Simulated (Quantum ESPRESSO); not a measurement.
# AlP (F-43m): zone-centre phonons, part 2 of 2

Aim: the zone-centre modes of AlP (F-43m).

Quantum ESPRESSO 7.5; DFT LDA, scalar-relativistic, plane waves, PseudoDojo norm-conserving pseudopotentials.

So far. Step 2 (A probe with smearing): A gap of 1.4 eV opens on this mesh, so the crystal is taken as an insulator; the start stands at -1.1 GPa. Step 4 (Self-consistent run for the response): The cell stands at -0.002 GPa, close enough for phonons. The relaxed cell has a = 5.427 Å (conventional setting).

The database entry behind the starting cell differs from later determinations by our own check (0.1 to 0.3 % short, probably kX units), so it need not match the best structure at ambient conditions.

## (5) Zone-centre response

At q = 0 one unit cell holds all displacements; symmetry groups them into irreducible representations that are solved one by one. The response to a field gives ε∞ and the Born charges, which polar modes need.

ph.in reads:

```
phonons
&INPUTPH
  prefix = 'x'
  outdir = './tmp'
  fildyn = 'g.dyn'
  tr2_ph = 1.0d-18
  epsil  = .true.
/
0.000000000000 0.000000000000 0.000000000000
```

Launch:

```sh
$ OMP_NUM_THREADS=1 mpirun -n 4 ph.x -nk 4 -in ph.in > ph.out
```

The program printed:

```text
[banners, grids, parts of the stress and lines that vanish by symmetry left out]
[banner, memory and clock lines left out]
Program PHONON v.7.5

     ./tmp/x.save/

     IMPORTANT: XC functional enforced from input :
     Exchange-correlation= PW
                           (   1   4   0   0   0   0   0)
     Any further DFT definition will be discarded
     Please, verify this is what you really want

     G-vector sticks info

     Reading collected, re-writing distributed wavefunctions in ./tmp/

     Number and degeneracy of irreps per q-point
       N         xq(1)         xq(2)         xq(3)   N irreps
       1   0.000000000   0.000000000   0.000000000       2
        3   3

     Calculation of q =    0.0000000   0.0000000   0.0000000

     phonons

     bravais-lattice index     =            0
     lattice parameter (alat)  =       7.2512  a.u.
     unit-cell volume          =     269.5934 (a.u.)^3
     number of atoms/cell      =            2
     number of atomic types    =            2
     kinetic-energy cut-off    =      48.0000  Ry
     charge density cut-off    =     192.0000  Ry
     convergence threshold     =      1.0E-18
     beta                      =       0.7000
     number of iterations used =            4
     Exchange-correlation= PW
                           (   1   4   0   0   0   0   0)

     celldm(1)=    7.25117  celldm(2)=    0.00000  celldm(3)=    0.00000
     celldm(4)=    0.00000  celldm(5)=    0.00000  celldm(6)=    0.00000

     crystal axes: (cart. coord. in units of alat)
               a(1) = (  0.0000  0.7071  0.7071 )
               a(2) = (  0.7071  0.0000  0.7071 )
               a(3) = (  0.7071  0.7071  0.0000 )

     reciprocal axes: (cart. coord. in units 2 pi/alat)
               b(1) = ( -0.7071  0.7071  0.7071 )
               b(2) = (  0.7071 -0.7071  0.7071 )
               b(3) = (  0.7071  0.7071 -0.7071 )

     Atoms inside the unit cell:

     Cartesian axes

     site n.  atom      mass           positions (alat units)
        1  Al     26.9815   tau(    1) = (    0.00000    0.00000    0.00000  )
        2  P      30.9738   tau(    2) = (    0.35355    0.35355    0.35355  )

     Computing dynamical matrix for
                    q = (   0.0000000   0.0000000   0.0000000 )

     25 Sym.Ops. (with q -> -q+G )

     G cutoff =  255.7159  (  12039 G-vectors)     FFT grid: ( 32, 32, 32)
     number of k points=    29
                       cart. coord. in units 2pi/alat
        k(    1) = (   0.0000000   0.0000000   0.0000000), wk =   0.0039062
        k(    2) = (   0.0883883   0.0883883  -0.0883883), wk =   0.0312500
        k(    3) = (   0.1767767   0.1767767  -0.1767767), wk =   0.0312500
        [... further k-points left out ...]

     PseudoPot. # 1 for Al read from file:
     ./pseudo/Al.upf
     Pseudo is Norm-conserving + core correction, Zval =  3.0
     Using radial grid of 1854 points,  6 beta functions with:
                l(1) =   0
                l(2) =   0
                l(3) =   1
                l(4) =   1
                l(5) =   2
                l(6) =   2

     PseudoPot. # 2 for P  read from file:
     ./pseudo/P.upf
     Pseudo is Norm-conserving + core correction, Zval =  5.0
     Using radial grid of 1298 points,  6 beta functions with:
                l(1) =   0
                l(2) =   0
                l(3) =   1
                l(4) =   1
                l(5) =   2
                l(6) =   2

     Mode symmetry, T_d (-43m)  point group:

     Electric field:
     Dielectric constant
     Born effective charges as d Force / d E

     Atomic displacements:
     There are    2 irreducible representations

     Representation     1      3 modes -  To be done

     Representation     2      3 modes -  To be done

     Alpha used in Ewald sum =   2.0000

     Electric Fields Calculation

      iter #   1   av.it.:   6.9
      thresh= 1.000E-02 alpha_mix =  0.700 |ddv_scf|^2 =  6.176E-07

      iter #   2   av.it.:  11.3
      thresh= 7.859E-05 alpha_mix =  0.700 |ddv_scf|^2 =  5.531E-08

      iter #   3   av.it.:  11.1
      thresh= 2.352E-05 alpha_mix =  0.700 |ddv_scf|^2 =  2.769E-10

      iter #   4   av.it.:  11.5
      thresh= 1.664E-06 alpha_mix =  0.700 |ddv_scf|^2 =  1.763E-12

      iter #   5   av.it.:  10.6
      thresh= 1.328E-07 alpha_mix =  0.700 |ddv_scf|^2 =  2.760E-14

      iter #   6   av.it.:  11.0
      thresh= 1.661E-08 alpha_mix =  0.700 |ddv_scf|^2 =  8.443E-17

      iter #   7   av.it.:  11.4
      thresh= 9.188E-10 alpha_mix =  0.700 |ddv_scf|^2 =  6.526E-19

     End of electric fields calculation

          Dielectric constant in cartesian axis

          (       8.560347821       0.000000000       0.000000000 )
          (      -0.000000000       8.560347821       0.000000000 )
          (       0.000000000       0.000000000       8.560347821 )

          Effective charges (d Force / dE) in cartesian axis without acoustic sum rule applied (asr)

           atom    1  Al    Mean Z*:        2.19399
      Ex  (        2.19399        0.00000       -0.00000 )
      Ey  (        0.00000        2.19399       -0.00000 )
      Ez  (       -0.00000       -0.00000        2.19399 )
           atom    2  P     Mean Z*:       -2.24544
      Ex  (       -2.24544       -0.00000       -0.00000 )
      Ey  (       -0.00000       -2.24544        0.00000 )
      Ez  (       -0.00000        0.00000       -2.24544 )

          Effective charges Sum: Mean:       -0.05145
             -0.05145       -0.00000       -0.00000
             -0.00000       -0.05145        0.00000
             -0.00000        0.00000       -0.05145

          Effective charges (d Force / dE) in cartesian axis with asr applied:
           atom    1  Al    Mean Z*:        2.21971
      E*x (        2.21971        0.00000        0.00000 )
      E*y (        0.00000        2.21971       -0.00000 )
      E*z (        0.00000       -0.00000        2.21971 )
           atom    2  P     Mean Z*:       -2.21971
      E*x (       -2.21971       -0.00000       -0.00000 )
      E*y (       -0.00000       -2.21971        0.00000 )
      E*z (       -0.00000        0.00000       -2.21971 )

     Representation #   1 modes #   1   2   3

     Self-consistent Calculation

      iter #   1   av.it.:   6.3
      thresh= 1.000E-02 alpha_mix =  0.700 |ddv_scf|^2 =  1.452E-07

      iter #   2   av.it.:  11.6
      thresh= 3.810E-05 alpha_mix =  0.700 |ddv_scf|^2 =  1.238E-08

      iter #   3   av.it.:  11.4
      thresh= 1.113E-05 alpha_mix =  0.700 |ddv_scf|^2 =  1.177E-10

      iter #   4   av.it.:  11.4
      thresh= 1.085E-06 alpha_mix =  0.700 |ddv_scf|^2 =  4.110E-13

      iter #   5   av.it.:  11.1
      thresh= 6.411E-08 alpha_mix =  0.700 |ddv_scf|^2 =  1.438E-14

      iter #   6   av.it.:  11.5
      thresh= 1.199E-08 alpha_mix =  0.700 |ddv_scf|^2 =  3.939E-17

      iter #   7   av.it.:  11.5
      thresh= 6.276E-10 alpha_mix =  0.700 |ddv_scf|^2 =  1.107E-18

      iter #   8   av.it.:  11.4
      thresh= 1.052E-10 alpha_mix =  0.700 |ddv_scf|^2 =  1.106E-20

     End of self-consistent calculation

     Convergence has been achieved

     Representation #   2 modes #   4   5   6

     Self-consistent Calculation

      iter #   1   av.it.:   5.1
      thresh= 1.000E-02 alpha_mix =  0.700 |ddv_scf|^2 =  4.589E-09

      iter #   2   av.it.:  11.4
      thresh= 6.774E-06 alpha_mix =  0.700 |ddv_scf|^2 =  2.559E-10

      iter #   3   av.it.:  11.6
      thresh= 1.600E-06 alpha_mix =  0.700 |ddv_scf|^2 =  1.871E-11

      iter #   4   av.it.:  11.5
      thresh= 4.325E-07 alpha_mix =  0.700 |ddv_scf|^2 =  4.419E-13

      iter #   5   av.it.:  11.5
      thresh= 6.647E-08 alpha_mix =  0.700 |ddv_scf|^2 =  4.734E-15

      iter #   6   av.it.:  11.8
      thresh= 6.880E-09 alpha_mix =  0.700 |ddv_scf|^2 =  3.005E-17

      iter #   7   av.it.:  11.4
      thresh= 5.482E-10 alpha_mix =  0.700 |ddv_scf|^2 =  1.041E-18

      iter #   8   av.it.:  11.1
      thresh= 1.020E-10 alpha_mix =  0.700 |ddv_scf|^2 =  1.516E-20

     End of self-consistent calculation

     Convergence has been achieved

     Number of q in the star =    1
     List of q in the star:
          1   0.000000000   0.000000000   0.000000000

          Dielectric constant in cartesian axis

          (       8.560347821       0.000000000       0.000000000 )
          (      -0.000000000       8.560347821       0.000000000 )
          (       0.000000000       0.000000000       8.560347821 )

          Effective charges (d Force / dE) in cartesian axis without acoustic sum rule applied (asr)

           atom    1  Al    Mean Z*:        2.19399
      Ex  (        2.19399        0.00000       -0.00000 )
      Ey  (        0.00000        2.19399       -0.00000 )
      Ez  (       -0.00000       -0.00000        2.19399 )
           atom    2  P     Mean Z*:       -2.24544
      Ex  (       -2.24544       -0.00000       -0.00000 )
      Ey  (       -0.00000       -2.24544        0.00000 )
      Ez  (       -0.00000        0.00000       -2.24544 )

          Effective charges Sum: Mean:       -0.05145
             -0.05145       -0.00000       -0.00000
             -0.00000       -0.05145        0.00000
             -0.00000        0.00000       -0.05145

          Effective charges (d Force / dE) in cartesian axis with asr applied:
           atom    1  Al    Mean Z*:        2.21971
      E*x (        2.21971        0.00000        0.00000 )
      E*y (        0.00000        2.21971       -0.00000 )
      E*z (        0.00000       -0.00000        2.21971 )
           atom    2  P     Mean Z*:       -2.21971
      E*x (       -2.21971       -0.00000       -0.00000 )
      E*y (       -0.00000       -2.21971        0.00000 )
      E*z (       -0.00000        0.00000       -2.21971 )

     Diagonalizing the dynamical matrix

     q = (    0.000000000   0.000000000   0.000000000 )

 **************************************************************************
     freq (    1) =       0.018165 [THz] =       0.605921 [cm-1]
     freq (    2) =       0.018165 [THz] =       0.605921 [cm-1]
     freq (    3) =       0.018165 [THz] =       0.605921 [cm-1]
     freq (    4) =      13.221462 [THz] =     441.020507 [cm-1]
     freq (    5) =      13.221462 [THz] =     441.020507 [cm-1]
     freq (    6) =      13.221462 [THz] =     441.020507 [cm-1]
 **************************************************************************

     Mode symmetry, T_d (-43m)  point group:

     freq (   1-   3) =          0.6  [cm-1]   --> T_2  G_15 P_4   I+R
     freq (   4-   6) =        441.0  [cm-1]   --> T_2  G_15 P_4   I+R
```

Wall time 66 s (4 MPI ranks of Intel Xeon at 2.50GHz (Skylake/Cascade Lake), shared host); 2.7 min of CPU time.

Numbers from this step:

```
miss of the charge sum rule                                       : 0.05145 e
largest acoustic frequency at the zone centre before the sum rule : 0.61 cm⁻¹
highest optical zone-centre mode (no LO-TO term)                  : 441.0 cm⁻¹
lowest optical zone-centre mode                                   : 441.0 cm⁻¹
mean high-frequency dielectric constant                           : 8.560
largest Born charge in size (third of the trace)                  : 2.245 e
```

Born charge (rows field, columns displacement), before the sum rule (e), principal values of the symmetric part by kind of site:

```tsv
atom	atoms with these values	low	middle	high	mean
Al1	1	2.19	2.19	2.19	2.19
P2	1	-2.25	-2.25	-2.25	-2.25
```

In full for Al1:

```
2.19 0.00 0.00
0.00 2.19 0.00
0.00 0.00 2.19
```

High-frequency dielectric tensor:

```
8.56 0.00 0.00
0.00 8.56 0.00
0.00 0.00 8.56
```

The acoustic modes at Γ come out as far as 0.6 cm⁻¹ from zero, where they should vanish, a small numerical error; the Born charges miss their sum rule by 0.051 e, too much: mesh or cutoff is short for the field response.

## (6) Modes with the sum rule

A rigid shift of the crystal must cost nothing, but grids and finite bases break this; the acoustic sum rule is imposed before the matrix is diagonalised again. With Born charges the intensities follow, and the static dielectric tensor.

dynmat.in reads:

```
&INPUT
  fildyn = 'g.dyn'
  asr    = 'simple'
  fileig = 'dynmat.eig'
  lperm  = .true.
/
```

Launch:

```sh
$ dynmat.x -in dynmat.in > dynmat.out
```

The program printed:

```text
[banner, memory and clock lines left out]
Program DYNMAT v.7.5

     Reading Dynamical Matrix from file g.dyn
     ...Force constants read
     ...epsilon and Z* read
     A direction for q was not specified:TO-LO splitting will be absent

     Polarizability (A^3 units)
     multiply by 0.284082 for Clausius-Mossotti correction
        24.035024   -0.000000    0.000000
         0.000000   24.035024    0.000000
         0.000000    0.000000   24.035024

     IR activities are in (D/A)^2/amu units

# mode   [cm-1]    [THz]      IR
    1      0.00    0.0000    0.0000
    2      0.00    0.0000    0.0000
    3      0.00    0.0000    0.0000
    4    441.02   13.2215    7.8831
    5    441.02   13.2215    7.8831
    6    441.02   13.2215    7.8831

Electronic dielectric permittivity tensor (relative, adimensional)
         8.560348   -0.000000    0.000000
         0.000000    8.560348    0.000000
         0.000000    0.000000    8.560348

 ... with zone-center polar mode contributions
        10.724156    0.000000    0.000000
         0.000000   10.724156    0.000000
         0.000000    0.000000   10.724156
```

It took 1.3 s on 1 thread.

Numbers from this step:

```yaml
mean_static_dielectric_constant: 10.72
```

Unit eigenvectors of the mass-weighted matrix after the sum rule; no LO-TO term. Modes at Γ, with each element's share of the kinetic energy:

```tsv
mode	frequency (cm⁻¹)	symmetry	Al %	P %
1	0.0	acoustic	47	53
2	0.0	acoustic	47	53
3	0.0	acoustic	47	53
4	441.0	T2	53	47
5	441.0	T2	53	47
6	441.0	T2	53	47
```

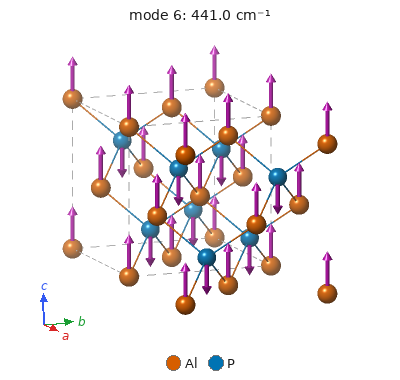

Displacement patterns of mode 6 at Γ; arrows are exaggerated. Bonds to atoms that aren't drawn are left out. 2×1×1 conventional cells are drawn. Some periodic images of atoms are drawn too.

Degenerate modes summed, no LO-TO term. Lines of the infrared spectrum (strongest = 100):

```tsv
position (cm⁻¹)	lines merged	label	IR intensity, relative
441	3	T2	100
```

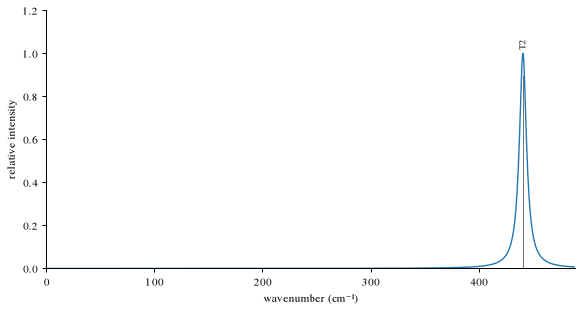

The infrared spectrum, broadened with Lorentzians of width 8 cm⁻¹; bars mark the lines.

Static dielectric tensor (ions relaxed, fixed cell):

```
10.72  0.00  0.00
 0.00 10.72  0.00
 0.00  0.00 10.72
```

The rule moves no optical mode by more than 0.1 cm⁻¹.

## (7) Modes along a direction of q (1 0 0)

A longitudinal polar mode sets up a macroscopic field that stiffens it; the term hangs on the direction from which q goes to zero.

dynmat.in reads:

```
&INPUT
  fildyn = 'g.dyn'
  asr    = 'simple'
  fileig = 'dynmat.eig'
  q(1)   = 1.0
  q(2)   = 0.0
  q(3)   = 0.0
/
```

Launch:

```sh
$ dynmat.x -in dynmat.in > dynmat.out
```

The program printed:

```text
[banner, memory and clock lines left out]
Program DYNMAT v.7.5

     Reading Dynamical Matrix from file g.dyn
     ...Force constants read
     ...epsilon and Z* read

     Polarizability (A^3 units)
     multiply by 0.284082 for Clausius-Mossotti correction
        24.035024   -0.000000    0.000000
         0.000000   24.035024    0.000000
         0.000000    0.000000   24.035024

     IR activities are in (D/A)^2/amu units

# mode   [cm-1]    [THz]      IR
    1      0.00    0.0000    0.0000
    2      0.00    0.0000    0.0000
    3      0.00    0.0000    0.0000
    4    441.02   13.2215    7.8831
    5    441.02   13.2215    7.8831
    6    493.62   14.7984    7.8831
```

Run time: 1.3 s. Hardware: 1 thread.

Read from the output:

```
highest mode moved by the LO-TO term : 493.6 cm⁻¹
```

Zone-centre frequencies as printed; negative means imaginary. Modes:

```tsv
mode	frequency (cm⁻¹)
1	0
2	0
3	0
4	441
5	441
6	493.6
```

The field moves one mode, from 441 to 494 cm⁻¹; the others stay.

## (8) What came out

| Item | Value |
| --- | --- |
| space group after relaxation | F-43m |
| volume per atom | 20.0 Å³ |
| gap on the k-mesh | 1.42 eV |
| highest optical zone-centre mode (no LO-TO term) | 441.0 cm⁻¹ |
| highest mode moved by the LO-TO term (probably not converged in the k mesh) | 493.6 cm⁻¹ |
| mean high-frequency dielectric constant (probably not converged in the k mesh) | 8.56 |
| largest Born charge in size (third of the trace) (probably not converged in the k mesh) | 2.25 e |
| mean static dielectric constant (probably not converged in the k mesh) | 10.7 |
| imaginary optical modes at the zone centre (no q mesh in this session) | none |

In words: At the LDA level the optical modes of AlP (F-43m) at the zone centre (no LO-TO term) lie at 441 cm⁻¹. Along the directions run, the highest mode that the macroscopic field moves lies at 494 cm⁻¹. Lattice motion raises the mean dielectric constant from 8.560 to 10.72. The Born charges miss their sum rule by 0.051 e, a sign that the k mesh or the cutoff is short for the field response. ε∞, the Born charges and what follows from them are probably not converged in the k mesh. The Lyddane-Sachs-Teller relation holds: (ωLO/ωTO)² is 1.25 and ε₀/ε∞ is 1.25. Left out of this account: PBE with PseudoDojo NC, since it is gradient-corrected and no frozen-mode check or second program bears its response out; PBEsol with PseudoDojo NC, since it is gradient-corrected and no frozen-mode check or second program bears its response out. What is said of the levels holds for those shown. These are harmonic frequencies at zero temperature: anharmonic shifts and linewidths and thermal expansion are left out.

[Host names and launcher messages were left out of these logs when they were recorded.]

[Logs are printed without paths, hosts, clocks, repeated set-up lines and the standing remarks that a program may print on its own settings, such as how far it seeks lower states.]

[Hosts, paths, dates, database ids (printed as entryN), source tags and the programs' standing remarks are cut or masked in the printed files.]
